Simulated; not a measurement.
# Molecular dynamics of Si$_{8}$AsO$_{16}$ (part 1 of 3)

Si$_{8}$AsO$_{16}$ (defect cell, 25 atoms in the cell), computed with DFT PBE, scalar-relativistic, plane waves, PAW, PAW set soft_1, spin-polarised.

The structure derives from an entry of the Crystallography Open Database. It belongs to a series of runs on one base structure; here: dynamics from the last frame of the run before.

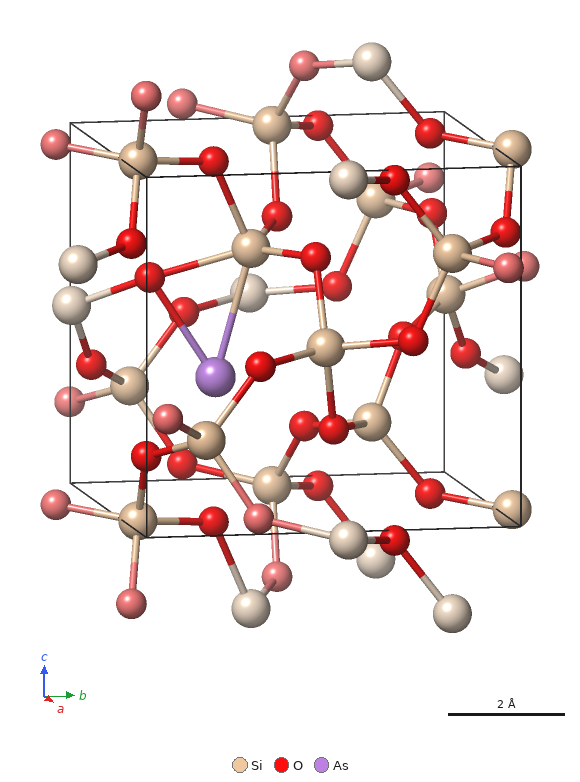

*The structure as given in the input (ball-and-stick view of the cell of the calculation, seen slightly off an axis; neighbours outside the cell are drawn fainter). An atom can appear more than once, as a periodic image.*

Input
```yaml
accuracy: low
crystal:
  lattice:
    - [-4.682, -4.682, 0.0]
    - [4.682, -4.682, 0.0]
    - [0.0, 0.0, 6.311]
  atoms:
    - { symbol: Si, position: [0.16407695, 0.50586467, 0.00249542] }
    - { symbol: Si, position: [0.01489893, 0.15611617, 0.26742922] }
    - { symbol: Si, position: [0.82028708, 0.51571139, 0.48432651] }
    - { symbol: Si, position: [-0.02591234, 0.82210547, 0.75965677] }
    - { symbol: O, position: [0.32559706, 0.55933138, 0.19036683] }
    - { symbol: O, position: [0.96530413, 0.31118716, 0.45969678] }
    - { symbol: O, position: [0.71503118, 0.50968962, 0.7192945] }
    - { symbol: O, position: [-0.01739486, 0.66581196, 0.96905938] }
    - { symbol: O, position: [0.95394945, 0.72167076, 0.51685093] }
    - { symbol: O, position: [0.72194324, 0.55660648, 0.24169635] }
    - { symbol: O, position: [0.06761065, 0.28601609, 0.05427952] }
    - { symbol: O, position: [0.29566962, 0.49231346, 0.77005724] }
    - { symbol: Si, position: [0.66043354, 0.0460421, -0.0060612] }
    - { symbol: Si, position: [0.522245, 0.69935136, 0.22686295] }
    - { symbol: Si, position: [0.32083112, -0.0616606, 0.54362938] }
    - { symbol: Si, position: [0.50991399, 0.37901535, 0.71712649] }
    - { symbol: O, position: [0.80726162, 0.03813004, 0.19549129] }
    - { symbol: O, position: [0.49083749, 0.79023244, 0.45656125] }
    - { symbol: O, position: [0.19149398, 0.92748088, 0.74913408] }
    - { symbol: O, position: [0.56659186, 0.26708161, 0.9701608] }
    - { symbol: O, position: [0.46726315, 0.11729553, 0.63794022] }
    - { symbol: O, position: [0.18041068, 0.01977351, 0.35573493] }
    - { symbol: O, position: [0.51177633, 0.85738624, 0.02195124] }
    - { symbol: O, position: [0.8153882, 0.99703785, 0.78859889] }
    - { symbol: As, position: [0.47087507, 0.29206643, 0.35672428], spin: 1.0 }
magnetization:
  spin_polarized: true
basis:
  ecutwfc: 420.0
kpoints:
  mp_grid: { grid: [2, 2, 2] }
hamiltonian:
  xc: pbe
  pseudopotentials: { kind: paw, paw: { folder: soft_1 } }
scf:
  occupations: { method: fermi_dirac, width: 0.02 }
  lower_state_search: "off"
md:
  timestep: 1.5
  n_steps: 130
  ensemble: nve
  temperature: 1260.0
  initial_velocities: maxwell_boltzmann
  seed: 982511
```

Machine: 2 threads of Arm Neoverse V2, 24 GiB of memory available, shared host.

Launched with:
```bash
dft run input.yaml --threads 2 --pin off --max-ram 5120MiB --backend cpu --events-out ev --progress --plain --runs-dir out
```

Output
```
Warning: md: disabling space-group detection — thermal motion breaks the input geometry's symmetry, so no spatial operation reduces the k-mesh or symmetrises the density; time reversal is kept, so that k and −k are solved as one point where they differ and the mesh holds both, and exact exchange and, on two spinor components, a DFT+U term hold to it where the run has them: on two components no moment then forms, and a state that bears one, which a typed moment (crystal.atoms[].spin; refused beside efield: under a hybrid functional) reaches, can lie lower, under hf by electronvolts; crystal.symmetry.detect: false (a key that needs symmetry detection or time reversal refuses this as the deck is read) with time_reversal: false beside it drops time reversal too
Engine: dft, aarch64-unknown-linux-gnu
Pseudopotentials: kind: paw
Pseudopotential: Si, paw, valence charge 4, recommended cutoff 420 eV (normal), [file]
Pseudopotential: O, paw, valence charge 6, recommended cutoff 420 eV (normal), [file]
Pseudopotential: As, paw, valence charge 15, recommended cutoff 420 eV (normal), [file]
Functional definition: PBE
  parameter kappa = 0.804
  parameter beta = 0.06672455060314922
  exchange = pbe_x(kappa = kappa, mu = beta*pi^2/3)
  correlation = pbe_c(beta = beta)
Crystal: 25 atoms, lattice volume = 276.688 Å³
Basis set: ecut = 420 eV, 5397 PW (Γ), exchange–correlation on 90×90×90 points (8 copies of the dense FFT grid, shifted against one another)
Bands: 97, of which v1, the nominal top of the filled ones, is band 72 counted from 1 (71 counted from 0)
Symmetry: 1 space group operations
k-points: 8
Non-local potential: Si, projectors of the file, l = 0: 2, l = 1: 2, l = 2: 1
Non-local potential: O, projectors of the file, l = 0: 2, l = 1: 2, l = 2: 1
Non-local potential: As, projectors of the file, l = 0: 2, l = 1: 2, l = 2: 3, l = 3: 1
PAW form: soft (Blöchl's): semilocal exchange-correlation on the pseudo side does not see the compensation charge
PAW one-centre angular grid: Si, 110 points (default); XC on 64 Gauss nodes
PAW one-centre angular grid: O, 110 points (default); XC on 64 Gauss nodes
PAW one-centre angular grid: As, 590 points (default); XC on 64 Gauss nodes
Initial density: superposition of atomic densities (chi_scale 0.1, normalization cell, long waves kept (reshape's long-wave potential 0.50 eV rms))
Starting moments: Σ|m| = 1 μB on 1 of 25 sites
Initial wavefunctions: pseudopotential atomic-orbital guess
Functional: x = pbe(κ = 0.804, μ = 0.2195149727645171), c = pbe(β = 0.06672455060314922)
SCF iter   1: F=—  HF=-19050.602968 eV  |F-HF|=—  |Δ(HF+E_count)|=         —  Δρ=7.05e-2 (↑6.45e-2 ↓7.05e-2)  dr2=4.09e1  dr2_m=1.72e0  M=0.719 μB ∫|m|=0.734 μB  β_m=0.30  ethr=3.10e-3  ⟨swp⟩=6.0  Hψ=6832  notcnv=0  defer=130
preconditioner: auto → Kerker (q_TF=auto, 2.444 Å⁻¹)  [metal: Δε(μ)=0.011 eV  Ē_g=17.144 eV  σ=0.020 eV  W_gap=0.14  n_scr=80 (ndim 8)  ℏωp=25.7 eV  f_vac=0.005  D(μ)=8.11/eV (n_scr^D=56)]
spin=Collinear: Kerker preconditioning applied to the charge; magnetization (m = ρ↑ − ρ↓) channel mixes plain (no charge-response kernel on spin).
SCF iter   2: F=—  HF=-19043.325471 eV  |F-HF|=—  |Δ(HF+E_count)|=    7.28e0  Δρ=4.30e-2 (↑3.83e-2 ↓4.30e-2)  dr2=1.64e1  dr2_m=8.73e-1  M=0.954 μB ∫|m|=0.970 μB  β_m=0.30  ethr=3.10e-3  ⟨swp⟩=2.0  Hψ=2846  notcnv=0  defer=316
preconditioner: auto → Resta (q_TF=auto, 2.444 Å⁻¹)  ε∞=3.4  [insulator: Δε(μ)=0.087 eV  Ē_g=16.698 eV  σ=0.020 eV  W_gap=0.79  n_scr=80 (ndim 8)  ℏωp=25.7 eV  f_vac=0.005  D(μ)=2.11/eV (n_scr^D=6)  ε∞_Penn≈3.4]
spin=Collinear: Resta preconditioning applied to the charge; magnetization (m = ρ↑ − ρ↓) channel mixes plain (no charge-response kernel on spin).
SCF iter   3: F=—  HF=-19039.323084 eV  |F-HF|=—  |Δ(HF+E_count)|=    4.00e0  Δρ=2.28e-2 (↑1.91e-2 ↓2.28e-2)  dr2=2.83e0  dr2_m=4.40e-1  M=0.994 μB ∫|m|=1.015 μB  β_m=0.30  ethr=3.10e-3  ⟨swp⟩=4.1  Hψ=2534  notcnv=0  defer=316
SCF iter   4: F=—  HF=-19038.756106 eV  |F-HF|=—  |Δ(HF+E_count)|=   5.67e-1  Δρ=1.04e-2 (↑1.01e-2 ↓1.04e-2)  dr2=1.41e-1  dr2_m=2.20e-1  M=0.999 μB ∫|m|=1.025 μB  β_m=0.30  ethr=1.98e-3  ⟨swp⟩=3.8  Hψ=3030  notcnv=0  defer=312
SCF iter   5: F=—  HF=-19038.814628 eV  |F-HF|=—  |Δ(HF+E_count)|=   5.85e-2  Δρ=7.07e-3 (↑7.07e-3 ↓6.95e-3)  dr2=5.86e-2  dr2_m=1.10e-1  M=1.000 μB ∫|m|=1.034 μB  β_m=0.30  ethr=9.84e-5  ⟨swp⟩=2.4  Hψ=3008  notcnv=0  defer=312
SCF iter   6: F=—  HF=-19038.862101 eV  |F-HF|=—  |Δ(HF+E_count)|=   4.75e-2  Δρ=4.93e-3 (↑4.93e-3 ↓4.50e-3)  dr2=4.04e-3  dr2_m=5.53e-2  M=1.000 μB ∫|m|=1.039 μB  β_m=0.30  ethr=4.10e-5  ⟨swp⟩=3.0  Hψ=2378  notcnv=0  defer=312
SCF iter   7: F=—  HF=-19038.873958 eV  |F-HF|=—  |Δ(HF+E_count)|=   1.19e-2  Δρ=3.45e-3 (↑3.45e-3 ↓3.21e-3)  dr2=1.11e-3  dr2_m=2.78e-2  M=1.000 μB ∫|m|=1.044 μB  β_m=0.30  ethr=2.83e-6  ⟨swp⟩=2.0  Hψ=2480  notcnv=0  defer=312
Mixer restart at iter 7: flushing history
spin-set hold released at iteration 7 (site moments contracting): the magnetisation degrees of freedom join the quasi-Newton model from the next iteration; the mixer history was flushed
SCF iter   8: F=—  HF=-19038.879844 eV  |F-HF|=—  |Δ(HF+E_count)|=   5.89e-3  Δρ=2.44e-3 (↑2.44e-3 ↓2.29e-3)  dr2=6.10e-4  dr2_m=1.40e-2  M=1.000 μB ∫|m|=1.048 μB  β_m=0.65  ethr=7.75e-7  ⟨swp⟩=2.0  Hψ=2420  notcnv=0  defer=312
SCF iter   9: F=—  HF=-19038.887477 eV  |F-HF|=—  |Δ(HF+E_count)|=   7.63e-3  Δρ=1.11e-4 (↑8.96e-5 ↓1.11e-4)  dr2=4.18e-5  dr2_m=1.90e-5  M=1.000 μB ∫|m|=1.060 μB  β_m=0.82  ethr=4.27e-7  ⟨swp⟩=3.0  Hψ=2846  notcnv=0  defer=312
SCF iter  10: F=—  HF=-19038.887417 eV  |F-HF|=—  |Δ(HF+E_count)|=   6.09e-5  Δρ=4.14e-5 (↑3.62e-5 ↓4.14e-5)  dr2=1.03e-5  dr2_m=1.83e-6  M=1.000 μB ∫|m|=1.061 μB  β_m=0.91  ethr=2.93e-8  ⟨swp⟩=2.0  Hψ=2777  notcnv=0  defer=312
SCF iter  11: F=—  HF=-19038.887434 eV  |F-HF|=—  |Δ(HF+E_count)|=   1.79e-5  Δρ=2.80e-5 (↑2.63e-5 ↓2.80e-5)  dr2=6.42e-6  dr2_m=2.74e-8  M=1.000 μB ∫|m|=1.062 μB  β_m=0.75  ethr=7.21e-9  ⟨swp⟩=2.0  Hψ=2404  notcnv=0  defer=312
SCF iter  12: F=—  HF=-19038.887433 eV  |F-HF|=—  |Δ(HF+E_count)|=   1.04e-6  Δρ=6.18e-6 (↑6.18e-6 ↓5.40e-6)  dr2=3.49e-7  dr2_m=1.34e-8  M=1.000 μB ∫|m|=1.062 μB  β_m=0.83  ethr=4.49e-9  ⟨swp⟩=2.0  Hψ=2403  notcnv=0  defer=312
SCF iter  13: F=—  HF=-19038.887434 eV  |F-HF|=—  |Δ(HF+E_count)|=   2.35e-7  Δρ=4.58e-6 (↑3.98e-6 ↓4.58e-6)  dr2=1.59e-7  dr2_m=3.02e-9  M=1.000 μB ∫|m|=1.062 μB  β_m=0.73  ethr=6.99e-11  ⟨swp⟩=4.8  Hψ=4891  notcnv=0
SCF iter  14: F=-19038.887434 eV  HF=-19038.887434 eV  |F-HF|=1.73e-9  |Δ(HF+E_count)|=   6.85e-9  Δρ=6.95e-7 (↑5.85e-7 ↓6.95e-7)  dr2=2.89e-9  dr2_m=4.19e-10  M=1.000 μB ∫|m|=1.062 μB  ethr=6.99e-11  ⟨swp⟩=4.0  Hψ=4711  notcnv=0
SCF 1 converged in 14 iterations: F = -19038.887434 eV  dr2 = 2.89e-9
  greatest PAW one-centre occupation: 1.000 electrons in one spin orbital (limit 2), on the As atom at site 24 (counted from 0), in its partial waves of l = 2
md step     0: t =     0.00 fs  T =  1260.0 K  F+E_penalty+E_count = -19038.88743367 eV  E_kin = 3.908822 eV  conserved = -19034.97861130 eV  (14 SCF iters)
Initial density: handed on by an earlier stage of this run
Starting moments: Σ|m| = 1 μB on 1 of 25 sites; this step starts from the density that it was given
Initial wavefunctions: those handed on with the density
iter 1 solved again at ethr=3.77e-5 eV; its pass at ethr=3.10e-3 eV (dr2=5.39e-2 eV) is discarded
SCF iter   1: F=—  HF=-19038.667556 eV  |F-HF|=—  |Δ(HF+E_count)|=         —  Δρ=2.77e-3 (↑2.66e-3 ↓2.77e-3)  dr2=6.03e-2  dr2_m=1.89e-3  M=1.000 μB ∫|m|=1.062 μB  β_m=0.30  ethr=3.77e-5  ⟨swp⟩=5.6  Hψ=7373  notcnv=0
preconditioner: auto → Resta (q_TF=auto, 2.444 Å⁻¹)  ε∞=3.5  [insulator: Δε(μ)=0.674 eV  Ē_g=16.380 eV  σ=0.020 eV  W_gap=1.00  n_scr=80 (ndim 8)  ℏωp=25.7 eV  f_vac=0.054  D(μ)=0.00/eV (n_scr^D=0)  ε∞_Penn≈3.5]
spin=Collinear: Resta preconditioning applied to the charge; magnetization (m = ρ↑ − ρ↓) channel mixes plain (no charge-response kernel on spin).
SCF iter   2: F=—  HF=-19038.655278 eV  |F-HF|=—  |Δ(HF+E_count)|=   1.23e-2  Δρ=1.78e-3 (↑1.70e-3 ↓1.78e-3)  dr2=2.62e-2  dr2_m=9.54e-4  M=1.000 μB ∫|m|=1.062 μB  β_m=0.56  ethr=3.77e-5  ⟨swp⟩=2.8  Hψ=1987  notcnv=0
SCF iter   3: F=—  HF=-19038.646745 eV  |F-HF|=—  |Δ(HF+E_count)|=   8.53e-3  Δρ=3.53e-4 (↑3.52e-4 ↓3.53e-4)  dr2=9.46e-4  dr2_m=2.76e-5  M=1.000 μB ∫|m|=1.062 μB  β_m=0.56  ethr=1.83e-5  ⟨swp⟩=3.7  Hψ=3132  notcnv=0
[...]
md step     1: t =     1.50 fs  T =  1183.8 K  F+E_penalty+E_count = -19038.64650258 eV  E_kin = 3.672343 eV  conserved = -19034.97415936 eV  (8 SCF iters)
[... from here on the SCF iterations and repeated set-up lines of each step are left out, up to the last step ...]
md step     2: t =     3.00 fs  T =  1084.9 K  F+E_penalty+E_count = -19038.33476226 eV  E_kin = 3.365486 eV  conserved = -19034.96927607 eV  (8 SCF iters)
md step     3: t =     4.50 fs  T =   987.9 K  F+E_penalty+E_count = -19038.03042396 eV  E_kin = 3.064763 eV  conserved = -19034.96566137 eV  (8 SCF iters)
md step     4: t =     6.00 fs  T =   911.8 K  F+E_penalty+E_count = -19037.79262386 eV  E_kin = 2.828690 eV  conserved = -19034.96393357 eV  (8 SCF iters)
md step     5: t =     7.50 fs  T =   865.9 K  F+E_penalty+E_count = -19037.65017019 eV  E_kin = 2.686175 eV  conserved = -19034.96399566 eV  (8 SCF iters)
md step     6: t =     9.00 fs  T =   849.8 K  F+E_penalty+E_count = -19037.60180835 eV  E_kin = 2.636213 eV  conserved = -19034.96559516 eV  (8 SCF iters)
md step     7: t =    10.50 fs  T =   855.0 K  F+E_penalty+E_count = -19037.62055697 eV  E_kin = 2.652305 eV  conserved = -19034.96825202 eV  (8 SCF iters)
md step     8: t =    12.00 fs  T =   867.5 K  F+E_penalty+E_count = -19037.66223140 eV  E_kin = 2.691176 eV  conserved = -19034.97105497 eV  (8 SCF iters)
md step     9: t =    13.50 fs  T =   872.7 K  F+E_penalty+E_count = -19037.68014133 eV  E_kin = 2.707212 eV  conserved = -19034.97292945 eV  (8 SCF iters)
md step    10: t =    15.00 fs  T =   860.2 K  F+E_penalty+E_count = -19037.64182371 eV  E_kin = 2.668596 eV  conserved = -19034.97322777 eV  (8 SCF iters)
md step    11: t =    16.50 fs  T =   827.5 K  F+E_penalty+E_count = -19037.53930891 eV  E_kin = 2.567229 eV  conserved = -19034.97207962 eV  (8 SCF iters)
md step    12: t =    18.00 fs  T =   779.3 K  F+E_penalty+E_count = -19037.38780584 eV  E_kin = 2.417642 eV  conserved = -19034.97016423 eV  (8 SCF iters)
md step    13: t =    19.50 fs  T =   724.5 K  F+E_penalty+E_count = -19037.21587980 eV  E_kin = 2.247710 eV  conserved = -19034.96816932 eV  (8 SCF iters)
md step    14: t =    21.00 fs  T =   673.2 K  F+E_penalty+E_count = -19037.05477790 eV  E_kin = 2.088305 eV  conserved = -19034.96647248 eV  (8 SCF iters)
md step    15: t =    22.50 fs  T =   633.9 K  F+E_penalty+E_count = -19036.93178151 eV  E_kin = 1.966568 eV  conserved = -19034.96521361 eV  (8 SCF iters)
md step    16: t =    24.00 fs  T =   613.3 K  F+E_penalty+E_count = -19036.86706707 eV  E_kin = 1.902554 eV  conserved = -19034.96451354 eV  (8 SCF iters)
md step    17: t =    25.50 fs  T =   614.6 K  F+E_penalty+E_count = -19036.87128735 eV  E_kin = 1.906728 eV  conserved = -19034.96455964 eV  (8 SCF iters)
md step    18: t =    27.00 fs  T =   637.4 K  F+E_penalty+E_count = -19036.94277903 eV  E_kin = 1.977301 eV  conserved = -19034.96547826 eV  (8 SCF iters)
md step    19: t =    28.50 fs  T =   676.6 K  F+E_penalty+E_count = -19037.06616426 eV  E_kin = 2.099021 eV  conserved = -19034.96714287 eV  (8 SCF iters)
md step    20: t =    30.00 fs  T =   723.9 K  F+E_penalty+E_count = -19037.21489665 eV  E_kin = 2.245763 eV  conserved = -19034.96913337 eV  (8 SCF iters)
md step    21: t =    31.50 fs  T =   769.5 K  F+E_penalty+E_count = -19037.35816097 eV  E_kin = 2.387279 eV  conserved = -19034.97088190 eV  (8 SCF iters)
md step    22: t =    33.00 fs  T =   805.2 K  F+E_penalty+E_count = -19037.46988562 eV  E_kin = 2.498014 eV  conserved = -19034.97187193 eV  (8 SCF iters)
md step    23: t =    34.50 fs  T =   826.8 K  F+E_penalty+E_count = -19037.53678178 eV  E_kin = 2.564992 eV  conserved = -19034.97178973 eV  (8 SCF iters)
```

The PBE dynamics run behind this (25 atoms in its input) took 28 min on 2 threads of Arm Neoverse V2. The machine was shared, and the program was a development build.
